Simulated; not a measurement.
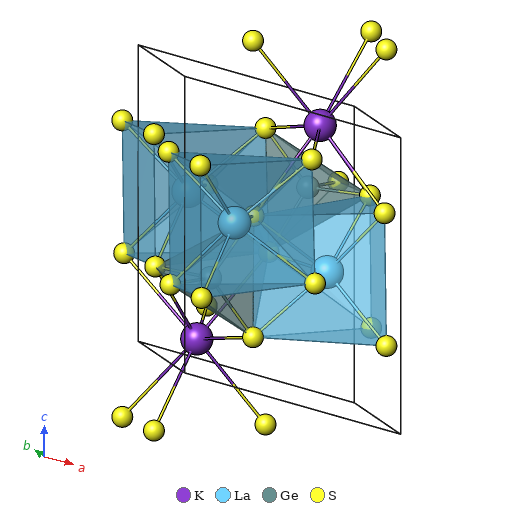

System: KLaGeS₄, space group P2_1 (No. 4). The picture shows the cell.

Starting cell:
```yaml
crystal:
  lattice:
    - [6.71967, 0.00000, 0.02509]
    - [0.00000, 6.78295, 0.00000]
    - [-2.60501, 0.00000, 8.32422]
  atoms:
    - { symbol: K, position: [0.73199, 0.48739, 0.93462] }
    - { symbol: K, position: [0.26801, 0.98739, 0.06538] }
    - { symbol: La, position: [0.23157, 0.00361, 0.55420] }
    - { symbol: La, position: [0.76843, 0.50361, 0.44580] }
    - { symbol: Ge, position: [0.22038, 0.47346, 0.31588] }
    - { symbol: Ge, position: [0.77962, 0.97346, 0.68412] }
    - { symbol: S, position: [0.01539, 0.73494, 0.73048] }
    - { symbol: S, position: [0.41755, 0.47091, 0.15668] }
    - { symbol: S, position: [0.97726, 0.24043, 0.71522] }
    - { symbol: S, position: [0.41169, 0.42842, 0.56927] }
    - { symbol: S, position: [0.58245, 0.97091, 0.84332] }
    - { symbol: S, position: [0.02274, 0.74043, 0.28478] }
    - { symbol: S, position: [0.98461, 0.23494, 0.26952] }
    - { symbol: S, position: [0.58831, 0.92842, 0.43073] }
```

Calculation: Born effective charges by linear response at the zone centre, in units of the proton charge, Cartesian axes of the given cell; DFT, r2SCAN, plane waves, PAW. Level: r2SCAN, no spin polarisation.

periodic directions 3; potentials PAW; wave cutoff 500 eV; k mesh 4×4×4.

What does the calculation give for the mean Born effective charge of each atom? The cases: K 1; K 2; La 1; La 2; Ge 1; Ge 2; S 1; S 2; S 3; S 4; S 5; S 6; S 7; S 8.

La 1 and La 2 share the largest size, 3.56 e, and the charges add up to 0.00 e. La 1 and La 2 are equally anisotropic; for La 1: its diagonal components run from 2.28 to 4.62 e.

```tsv
atom	mean Born effective charge (e)	Born charge xx (e)	Born charge zz (e)
K 1	1.35	1.154	1.729
K 2	1.35	1.154	1.729
La 1	3.56	4.617	2.276
La 2	3.56	4.617	2.276
Ge 1	2.31	2.921	1.581
Ge 2	2.31	2.921	1.581
S 1	-1.78	-1.969	-1.236
S 2	-1.76	-2.429	-1.763
S 3	-1.83	-1.998	-1.180
S 4	-1.86	-2.296	-1.407
S 5	-1.76	-2.429	-1.763
S 6	-1.83	-1.998	-1.180
S 7	-1.78	-1.969	-1.236
S 8	-1.86	-2.296	-1.407
```

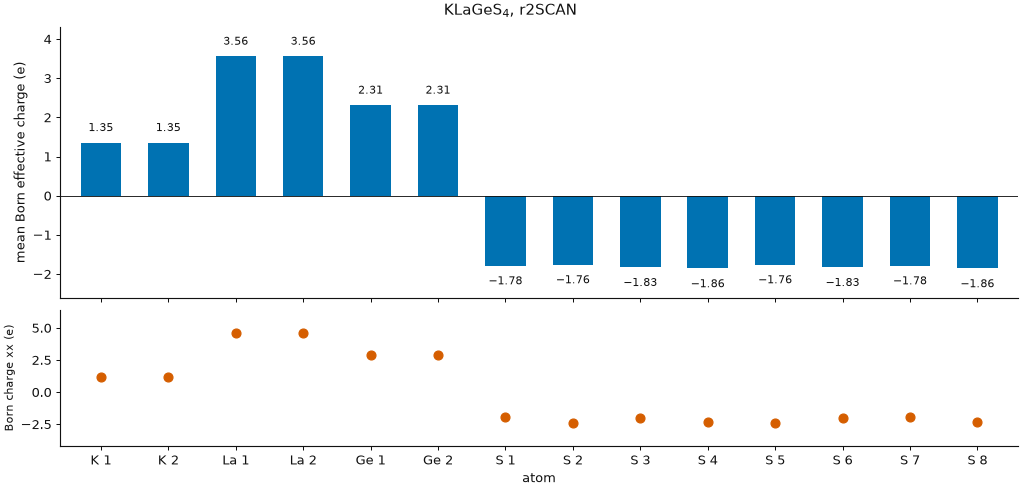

Caveats: empty bands loosely converged; reference bands not vouched for.

Time and hardware: the run behind this (14 atoms in its input) took 3 min of wall time on one NVIDIA H100 GPU, with 2 threads of AMD EPYC 7R13 (Zen 3). The host was shared, so the time is rough. The program was a development build.
